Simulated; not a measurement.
Zr₂Se₄O: geometry relaxation (part 1 of 4)

- system: Zr₂Se₄O (slab, 14 atoms in the cell)
- method: DFT PBEsol, scalar-relativistic, plane waves, PAW, spin-polarised

The structure derives from an entry of the Crystallography Open Database. The input holds or restrains some coordinates. Forces given for the steps count only the free coordinates. It belongs to a series of runs on one base structure; here: end point B relaxed.

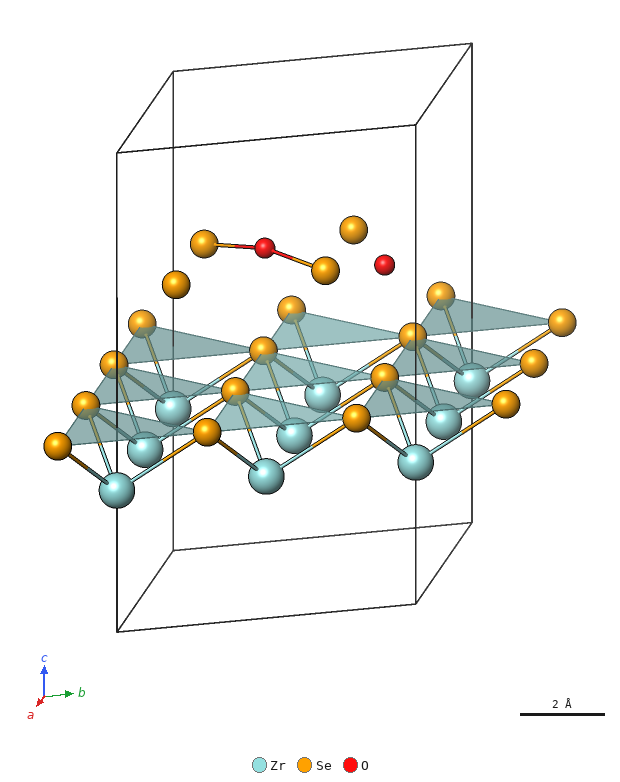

Figure 1. The starting structure (polyhedral view of the cell of the calculation, with the vacuum cut short, seen slightly off an axis; polyhedra are completed across the faces of the cell). An atom can appear more than once, as a periodic image.

Input:
```yaml
crystal:
  lattice:
    - [7.596, 0.0, 0.0]
    - [-3.798, 6.578329, 0.0]
    - [0.0, 0.0, 15.644]
  atoms:
    - { symbol: Zr, position: [0.0, 0.0, 0.06392227] }
    - { symbol: Se, position: [0.16666667, 0.33333333, 0.16287395] }
    - { symbol: Se, position: [0.33333333, 0.16666667, 0.36077729] }
    - { symbol: Zr, position: [0.0, 0.5, 0.06392227] }
    - { symbol: Se, position: [0.16666666, 0.83333333, 0.16287395] }
    - { symbol: Se, position: [0.33333333, 0.66666666, 0.36077729] }
    - { symbol: Zr, position: [0.5, 0.0, 0.06392227] }
    - { symbol: Se, position: [0.66666667, 0.33333333, 0.16287395] }
    - { symbol: Se, position: [0.83333333, 0.16666667, 0.36077729] }
    - { symbol: Zr, position: [0.5, 0.5, 0.06392227] }
    - { symbol: Se, position: [0.66666666, 0.83333333, 0.16287395] }
    - { symbol: Se, position: [0.83333333, 0.66666666, 0.36077729] }
    - { symbol: O, position: [0.58333333, 0.41666666, 0.37547942], spin: 1.0 }
    - { symbol: O, position: [0.66666666, 0.83333333, 0.34096139] }
magnetization:
  spin_polarized: true
basis:
  ecutwfc: 420.0
kpoints:
  mp_grid: { grid: [2, 2, 1] }
hamiltonian:
  xc: pbesol
scf:
  occupations: { method: fermi_dirac, width: 0.05 }
  lower_state_search: "off"
relax:
  f_tol: 0.03
  max_steps: 60
  adjacent_minimum: "off"
  constraints: [{ sites: [0, 3, 6, 9] }]
output:
  write_density: true
  write_potential: true
  elf: true
  volumetric_format: npy
```

Launched with:
```bash
dft run input.yaml --threads 4 --pin off --max-ram 10240MiB --backend cpu --events-out ev --progress --plain --runs-dir out
```

The program's output:
```
Engine: dft, x86_64-unknown-linux-gnu
Pseudopotentials: kind: paw
Pseudopotential: Zr, paw, valence charge 12, recommended cutoff 420 eV (normal), Zr.paw
Pseudopotential: Se, paw, valence charge 16, recommended cutoff 420 eV (normal), Se.paw
Pseudopotential: O, paw, valence charge 6, recommended cutoff 420 eV (normal), O.paw
Functional definition: PBEsol
  exchange = pbesol_x
  correlation = pbesol_c
Crystal: 14 atoms, lattice volume = 781.715 Å³
Basis set: ecut = 420 eV, 15269 PW (Γ), exchange–correlation on 108×108×216 points (8 copies of the dense FFT grid, shifted against one another)
Bands: 114, of which v1, the nominal top of the filled ones, is band 94 counted from 1 (93 counted from 0)
Symmetry: 1 space group operations
Space group: P1 (ITA 1), of the structure as read, at distance tolerance 9.2e-5 Å
Magnetic group: BNS 1.1 (UNI 1), of the structure as read, at distance tolerance 9.2e-5 Å
k-points: 4
Non-local potential: Zr, projectors of the file, l = 0: 3, l = 1: 2, l = 2: 2, l = 3: 2
Non-local potential: Se, projectors of the file, l = 0: 2, l = 1: 2, l = 2: 3, l = 3: 1
Non-local potential: O, projectors of the file, l = 0: 2, l = 1: 2, l = 2: 1
PAW form: soft (Blöchl's): semilocal exchange-correlation on the pseudo side does not see the compensation charge
PAW frozen core: Zr, regenerated for the run's functional, and the local potential with it (the file was generated under x = pbe(κ = 0.804, μ = 0.2195149727645171), c = pbe(β = 0.06672455060314922))
PAW frozen core: Se, regenerated for the run's functional, and the local potential with it (the file was generated under x = pbe(κ = 0.804, μ = 0.2195149727645171), c = pbe(β = 0.06672455060314922))
PAW frozen core: O, regenerated for the run's functional, and the local potential with it (the file was generated under x = pbe(κ = 0.804, μ = 0.2195149727645171), c = pbe(β = 0.06672455060314922))
PAW one-centre angular grid: Zr, 590 points (default); XC on 64 Gauss nodes
PAW one-centre angular grid: Se, 590 points (default); XC on 64 Gauss nodes
PAW one-centre angular grid: O, 110 points (default); XC on 64 Gauss nodes
Starting moments: Σ|m| = 1 μB on 1 of 14 sites
Initial wavefunctions: pseudopotential atomic-orbital guess
Functional: x = pbesol(κ = 0.804, μ = 0.12345679012345678), c = pbesol(β = 0.046)
SCF iter   1: F=—  HF=-61025.015583 eV  |F-HF|=—  |Δ(HF+E_count)|=         —  Δρ=2.65e-2 (↑1.79e-2 ↓2.65e-2)  dr2=5.21e1  dr2_m=5.61e-1  M=0.255 μB ∫|m|=0.370 μB  β_m=0.30  ethr=3.10e-3  ⟨swp⟩=6.6  Hψ=3177  notcnv=0  defer=6
preconditioner: auto → LDOS  [metal: Δε(μ)=0.032 eV  Ē_g=6.813 eV  σ=0.050 eV  W_gap=0.16  n_scr=136 (ndim 8)  ℏωp=11.3 eV  f_vac=0.460  D(μ)=25.56/eV (n_scr^D=174)]
spin=Collinear: LDOS preconditioning applied to the charge; magnetization (m = ρ↑ − ρ↓) channel mixes plain (no charge-response kernel on spin).
SCF iter   2: F=—  HF=-61021.912672 eV  |F-HF|=—  |Δ(HF+E_count)|=    3.10e0  Δρ=1.75e-2 (↑1.17e-2 ↓1.75e-2)  dr2=2.04e1  dr2_m=2.49e-1  M=0.431 μB ∫|m|=0.530 μB  β_m=0.30  ethr=3.10e-3  ⟨swp⟩=2.0  Hψ=1284  notcnv=0  defer=25
SCF iter   3: F=—  HF=-61020.254830 eV  |F-HF|=—  |Δ(HF+E_count)|=    1.66e0  Δρ=9.50e-3 (↑8.02e-3 ↓9.50e-3)  dr2=8.29e0  dr2_m=1.04e-1  M=0.427 μB ∫|m|=0.586 μB  β_m=0.30  ethr=3.10e-3  ⟨swp⟩=3.0  Hψ=1281  notcnv=0  defer=25
SCF iter   4: F=—  HF=-61020.215019 eV  |F-HF|=—  |Δ(HF+E_count)|=   3.98e-2  Δρ=8.09e-3 (↑4.84e-3 ↓8.09e-3)  dr2=2.24e0  dr2_m=6.58e-2  M=0.496 μB ∫|m|=0.602 μB  β_m=0.30  ethr=3.10e-3  ⟨swp⟩=2.2  Hψ=1134  notcnv=0  defer=22
SCF iter   5: F=—  HF=-61019.942244 eV  |F-HF|=—  |Δ(HF+E_count)|=   2.73e-1  Δρ=3.92e-3 (↑2.93e-3 ↓3.92e-3)  dr2=7.10e-1  dr2_m=3.12e-2  M=0.475 μB ∫|m|=0.618 μB  β_m=0.30  ethr=1.19e-3  ⟨swp⟩=2.0  Hψ=1252  notcnv=0  defer=22
SCF iter   6: F=—  HF=-61019.947787 eV  |F-HF|=—  |Δ(HF+E_count)|=   5.54e-3  Δρ=2.74e-3 (↑1.94e-3 ↓2.74e-3)  dr2=3.58e-1  dr2_m=1.79e-2  M=0.500 μB ∫|m|=0.653 μB  β_m=0.30  ethr=3.78e-4  ⟨swp⟩=2.1  Hψ=1075  notcnv=0  defer=22
SCF iter   7: F=—  HF=-61019.951859 eV  |F-HF|=—  |Δ(HF+E_count)|=   4.07e-3  Δρ=2.03e-3 (↑1.09e-3 ↓2.03e-3)  dr2=5.14e-2  dr2_m=1.06e-2  M=0.536 μB ∫|m|=0.682 μB  β_m=0.30  ethr=1.90e-4  ⟨swp⟩=2.0  Hψ=936  notcnv=0  defer=22
Mixer restart at iter 7: flushing history
spin-set hold released at iteration 7 (site moments contracting): the magnetisation degrees of freedom join the quasi-Newton model from the next iteration; the mixer history was flushed
SCF iter   8: F=—  HF=-61019.955047 eV  |F-HF|=—  |Δ(HF+E_count)|=   3.19e-3  Δρ=1.64e-3 (↑8.80e-4 ↓1.64e-3)  dr2=3.41e-2  dr2_m=6.58e-3  M=0.548 μB ∫|m|=0.705 μB  β_m=0.65  ethr=2.73e-5  ⟨swp⟩=1.2  Hψ=892  notcnv=0  defer=22
SCF iter   9: F=—  HF=-61019.963390 eV  |F-HF|=—  |Δ(HF+E_count)|=   8.34e-3  Δρ=4.28e-4 (↑4.28e-4 ↓4.13e-4)  dr2=5.08e-3  dr2_m=3.54e-4  M=0.614 μB ∫|m|=0.824 μB  β_m=0.74  ethr=1.82e-5  ⟨swp⟩=2.0  Hψ=1136  notcnv=0  defer=22
SCF iter  10: F=—  HF=-61019.964748 eV  |F-HF|=—  |Δ(HF+E_count)|=   1.36e-3  Δρ=3.23e-4 (↑3.23e-4 ↓1.83e-4)  dr2=1.35e-3  dr2_m=2.80e-4  M=0.653 μB ∫|m|=0.897 μB  β_m=0.87  ethr=2.70e-6  ⟨swp⟩=2.0  Hψ=1151  notcnv=0  defer=22
SCF iter  11: F=—  HF=-61019.965509 eV  |F-HF|=—  |Δ(HF+E_count)|=   7.60e-4  Δρ=1.64e-4 (↑1.49e-4 ↓1.64e-4)  dr2=3.77e-4  dr2_m=1.48e-4  M=0.695 μB ∫|m|=0.983 μB  β_m=0.93  ethr=7.20e-7  ⟨swp⟩=2.0  Hψ=1194  notcnv=0  defer=22
SCF iter  12: F=—  HF=-61019.965721 eV  |F-HF|=—  |Δ(HF+E_count)|=   2.12e-4  Δρ=1.16e-4 (↑8.77e-5 ↓1.16e-4)  dr2=1.11e-4  dr2_m=6.49e-5  M=0.715 μB ∫|m|=1.027 μB  β_m=0.97  ethr=2.01e-7  ⟨swp⟩=2.0  Hψ=1204  notcnv=0  defer=22
SCF iter  13: F=—  HF=-61019.965960 eV  |F-HF|=—  |Δ(HF+E_count)|=   2.39e-4  Δρ=6.08e-5 (↑6.08e-5 ↓5.89e-5)  dr2=1.67e-5  dr2_m=2.26e-5  M=0.739 μB ∫|m|=1.087 μB  β_m=0.98  ethr=5.89e-8  ⟨swp⟩=2.5  Hψ=1337  notcnv=0  defer=22
SCF iter  14: F=—  HF=-61019.966114 eV  |F-HF|=—  |Δ(HF+E_count)|=   1.54e-4  Δρ=5.66e-5 (↑5.65e-5 ↓5.66e-5)  dr2=2.64e-5  dr2_m=2.11e-5  M=0.750 μB ∫|m|=1.120 μB  β_m=0.99  ethr=8.88e-9  ⟨swp⟩=10.8  Hψ=7861  notcnv=0
SCF iter  15: F=—  HF=-61019.966486 eV  |F-HF|=—  |Δ(HF+E_count)|=   3.72e-4  Δρ=6.38e-5 (↑6.38e-5 ↓5.13e-5)  dr2=2.88e-5  dr2_m=2.26e-5  M=0.779 μB ∫|m|=1.207 μB  β_m=1.00  ethr=8.88e-9  ⟨swp⟩=3.2  Hψ=1879  notcnv=0  defer=22
SCF iter  16: F=—  HF=-61019.966802 eV  |F-HF|=—  |Δ(HF+E_count)|=   3.16e-4  Δρ=6.63e-5 (↑6.63e-5 ↓5.34e-5)  dr2=3.40e-5  dr2_m=2.48e-5  M=0.796 μB ∫|m|=1.268 μB  β_m=1.00  ethr=8.88e-9  ⟨swp⟩=3.0  Hψ=1838  notcnv=0  defer=22
SCF iter  17: F=—  HF=-61019.967037 eV  |F-HF|=—  |Δ(HF+E_count)|=   2.35e-4  Δρ=6.56e-5 (↑6.56e-5 ↓5.49e-5)  dr2=4.92e-5  dr2_m=2.45e-5  M=0.803 μB ∫|m|=1.302 μB  β_m=0.39  ethr=8.88e-9  ⟨swp⟩=3.0  Hψ=1733  notcnv=0  defer=22
[... 103 lines of further cycles ...]
SCF iter  78: F=-61019.969658 eV  HF=-61019.969659 eV  |F-HF|=1.08e-6  |Δ(HF+E_count)|=   5.05e-6  Δρ=5.53e-6 (↑3.51e-6 ↓5.53e-6)  dr2=1.38e-6  dr2_m=1.01e-7  M=0.855 μB ∫|m|=2.065 μB  β_m=1.00  ethr=8.04e-11  ⟨swp⟩=6.6  Hψ=7026  notcnv=0  recentre
iter 79 did not close the SCF: its close was put off for a magnetic moment that had not settled (scf_convergence_deferred on its scf_iter line)
SCF iter  79: F=-61019.969659 eV  HF=-61019.969660 eV  |F-HF|=1.78e-6  |Δ(HF+E_count)|=   1.39e-6  Δρ=6.37e-6 (↑3.55e-6 ↓6.37e-6)  dr2=2.13e-6  dr2_m=1.08e-7  M=0.857 μB ∫|m|=2.054 μB  β_m=1.00  ethr=8.04e-11  ⟨swp⟩=6.8  Hψ=6371  notcnv=0
iter 80 did not close the SCF: its close was put off for a magnetic moment that had not settled (scf_convergence_deferred on its scf_iter line)
SCF iter  80: F=-61019.969659 eV  HF=-61019.969661 eV  |F-HF|=2.04e-6  |Δ(HF+E_count)|=   9.15e-7  Δρ=6.78e-6 (↑3.63e-6 ↓6.78e-6)  dr2=2.44e-6  dr2_m=1.18e-7  M=0.858 μB ∫|m|=2.048 μB  β_m=1.00  ethr=8.04e-11  ⟨swp⟩=6.5  Hψ=6171  notcnv=0
iter 81 did not close the SCF: its close was put off for a magnetic moment that had not settled (scf_convergence_deferred on its scf_iter line)
SCF iter  81: F=-61019.969659 eV  HF=-61019.969660 eV  |F-HF|=1.35e-6  |Δ(HF+E_count)|=   1.07e-6  Δρ=6.02e-6 (↑3.44e-6 ↓6.02e-6)  dr2=1.67e-6  dr2_m=1.07e-7  M=0.858 μB ∫|m|=2.055 μB  β_m=1.00  ethr=8.04e-11  ⟨swp⟩=6.2  Hψ=6259  notcnv=0
iter 82 did not close the SCF: its close was put off for a magnetic moment that had not settled (scf_convergence_deferred on its scf_iter line)
SCF iter  82: F=-61019.969659 eV  HF=-61019.969660 eV  |F-HF|=1.04e-6  |Δ(HF+E_count)|=   1.15e-7  Δρ=5.67e-6 (↑3.23e-6 ↓5.67e-6)  dr2=1.32e-6  dr2_m=1.00e-7  M=0.858 μB ∫|m|=2.055 μB  β_m=1.00  ethr=8.04e-11  ⟨swp⟩=6.2  Hψ=5450  notcnv=0
[...]
  greatest PAW one-centre occupation: 1.000 electrons in one spin orbital (limit 2), on the Se atom at site 11 (counted from 0), in its partial waves of l = 2
relax step   1: F+E_penalty+E_count = -61019.96965994 eV  Δ(F+E_penalty+E_count) = +0.000e0 eV  max|allowed force component| = 1.697e0 eV/Å  Δτ_max = 0.0000 Å  (83 SCF iters, dr2 threshold 2.25e-5 eV, accepted)
Initial density: handed on by an earlier stage of this run
Starting moments: Σ|m| = 1 μB on 1 of 14 sites; this step starts from the density that it was given
Initial wavefunctions: those handed on with the density
preconditioner: auto → LDOS  [metal: Δε(μ)=0.016 eV  Ē_g=6.353 eV  σ=0.050 eV  W_gap=0.08  n_scr=136 (ndim 8)  ℏωp=11.3 eV  f_vac=0.468  D(μ)=15.15/eV (n_scr^D=92)]
spin=Collinear: LDOS preconditioning applied to the charge; magnetization (m = ρ↑ − ρ↓) channel mixes plain (no charge-response kernel on spin).
relax step   2: F+E_penalty+E_count = -61021.28234102 eV  Δ(F+E_penalty+E_count) = -1.313e0 eV  max|allowed force component| = 1.643e0 eV/Å  Δτ_max = 0.1950 Å  (16 SCF iters, dr2 threshold 1.00e-4 eV, accepted)
preconditioner: auto → LDOS  [metal: Δε(μ)=0.018 eV  Ē_g=6.707 eV  σ=0.050 eV  W_gap=0.09  n_scr=136 (ndim 8)  ℏωp=11.3 eV  f_vac=0.473  D(μ)=14.35/eV (n_scr^D=68)]
spin=Collinear: LDOS preconditioning applied to the charge; magnetization (m = ρ↑ − ρ↓) channel mixes plain (no charge-response kernel on spin).
relax step   3: F+E_penalty+E_count = -61022.11795928 eV  Δ(F+E_penalty+E_count) = -8.356e-1 eV  max|allowed force component| = 9.061e-1 eV/Å  Δτ_max = 0.1984 Å  (13 SCF iters, dr2 threshold 1.00e-4 eV, accepted)
preconditioner: auto → LDOS  [metal: Δε(μ)=0.037 eV  Ē_g=6.859 eV  σ=0.050 eV  W_gap=0.18  n_scr=136 (ndim 8)  ℏωp=11.3 eV  f_vac=0.479  D(μ)=8.84/eV (n_scr^D=36)]
spin=Collinear: LDOS preconditioning applied to the charge; magnetization (m = ρ↑ − ρ↓) channel mixes plain (no charge-response kernel on spin).
  greatest PAW one-centre occupation: 1.000 electrons in one spin orbital (limit 2), on the Se atom at site 8 (counted from 0), in its partial waves of l = 2
relax step   4: F+E_penalty+E_count = -61022.48199663 eV  Δ(F+E_penalty+E_count) = -3.640e-1 eV  max|allowed force component| = 9.390e-1 eV/Å  Δτ_max = 0.1948 Å  (11 SCF iters, dr2 threshold 1.00e-4 eV, accepted)
preconditioner: auto → LDOS  [metal: Δε(μ)=0.092 eV  Ē_g=6.826 eV  σ=0.050 eV  W_gap=0.41  n_scr=136 (ndim 8)  ℏωp=11.3 eV  f_vac=0.481  D(μ)=8.06/eV (n_scr^D=36)]
spin=Collinear: LDOS preconditioning applied to the charge; magnetization (m = ρ↑ − ρ↓) channel mixes plain (no charge-response kernel on spin).
relax step   5: F+E_penalty+E_count = -61022.85179458 eV  Δ(F+E_penalty+E_count) = -3.698e-1 eV  max|allowed force component| = 5.697e-1 eV/Å  Δτ_max = 0.1960 Å  (10 SCF iters, dr2 threshold 1.00e-4 eV, accepted)
preconditioner: auto → LDOS  [metal: Δε(μ)=0.072 eV  Ē_g=6.819 eV  σ=0.050 eV  W_gap=0.33  n_scr=136 (ndim 8)  ℏωp=11.3 eV  f_vac=0.485  D(μ)=8.85/eV (n_scr^D=36)]
spin=Collinear: LDOS preconditioning applied to the charge; magnetization (m = ρ↑ − ρ↓) channel mixes plain (no charge-response kernel on spin).
relax step   6: F+E_penalty+E_count = -61023.29778006 eV  Δ(F+E_penalty+E_count) = -4.460e-1 eV  max|allowed force component| = 7.592e-1 eV/Å  Δτ_max = 0.1923 Å  (11 SCF iters, dr2 threshold 1.00e-4 eV, accepted)
preconditioner: auto → LDOS  [metal: Δε(μ)=0.087 eV  Ē_g=6.879 eV  σ=0.050 eV  W_gap=0.40  n_scr=136 (ndim 8)  ℏωp=11.3 eV  f_vac=0.492  D(μ)=9.43/eV (n_scr^D=36)]
spin=Collinear: LDOS preconditioning applied to the charge; magnetization (m = ρ↑ − ρ↓) channel mixes plain (no charge-response kernel on spin).
  greatest PAW one-centre occupation: 1.000 electrons in one spin orbital (limit 2), on the Se atom at site 2 (counted from 0), in its partial waves of l = 2
relax step   7: F+E_penalty+E_count = -61023.82915638 eV  Δ(F+E_penalty+E_count) = -5.314e-1 eV  max|allowed force component| = 1.067e0 eV/Å  Δτ_max = 0.1943 Å  (9 SCF iters, dr2 threshold 1.00e-4 eV, accepted)
preconditioner: auto → LDOS  [metal: Δε(μ)=0.027 eV  Ē_g=6.971 eV  σ=0.050 eV  W_gap=0.14  n_scr=136 (ndim 8)  ℏωp=11.3 eV  f_vac=0.499  D(μ)=10.19/eV (n_scr^D=36)]
spin=Collinear: LDOS preconditioning applied to the charge; magnetization (m = ρ↑ − ρ↓) channel mixes plain (no charge-response kernel on spin).
relax step   8: F+E_penalty+E_count = -61024.42167108 eV  Δ(F+E_penalty+E_count) = -5.925e-1 eV  max|allowed force component| = 1.411e0 eV/Å  Δτ_max = 0.1948 Å  (13 SCF iters, dr2 threshold 1.00e-4 eV, accepted)
preconditioner: auto → LDOS  [metal: Δε(μ)=0.020 eV  Ē_g=7.053 eV  σ=0.050 eV  W_gap=0.10  n_scr=136 (ndim 8)  ℏωp=11.3 eV  f_vac=0.504  D(μ)=9.65/eV (n_scr^D=36)]
spin=Collinear: LDOS preconditioning applied to the charge; magnetization (m = ρ↑ − ρ↓) channel mixes plain (no charge-response kernel on spin).
relax step   9: F+E_penalty+E_count = -61024.97245685 eV  Δ(F+E_penalty+E_count) = -5.508e-1 eV  max|allowed force component| = 1.250e0 eV/Å  Δτ_max = 0.1950 Å  (40 SCF iters, dr2 threshold 1.00e-4 eV, accepted)
preconditioner: auto → LDOS  [metal: Δε(μ)=0.063 eV  Ē_g=7.134 eV  σ=0.050 eV  W_gap=0.30  n_scr=136 (ndim 8)  ℏωp=11.3 eV  f_vac=0.507  D(μ)=8.46/eV (n_scr^D=36)]
spin=Collinear: LDOS preconditioning applied to the charge; magnetization (m = ρ↑ − ρ↓) channel mixes plain (no charge-response kernel on spin).
```

Time and hardware: the PBEsol relaxation behind this (14 atoms in its input) took 10 min of wall time on 4 threads of Intel Xeon Platinum 8375C (Ice Lake), with a peak memory of 2.4 GiB. The host was shared, and the program was a development build.
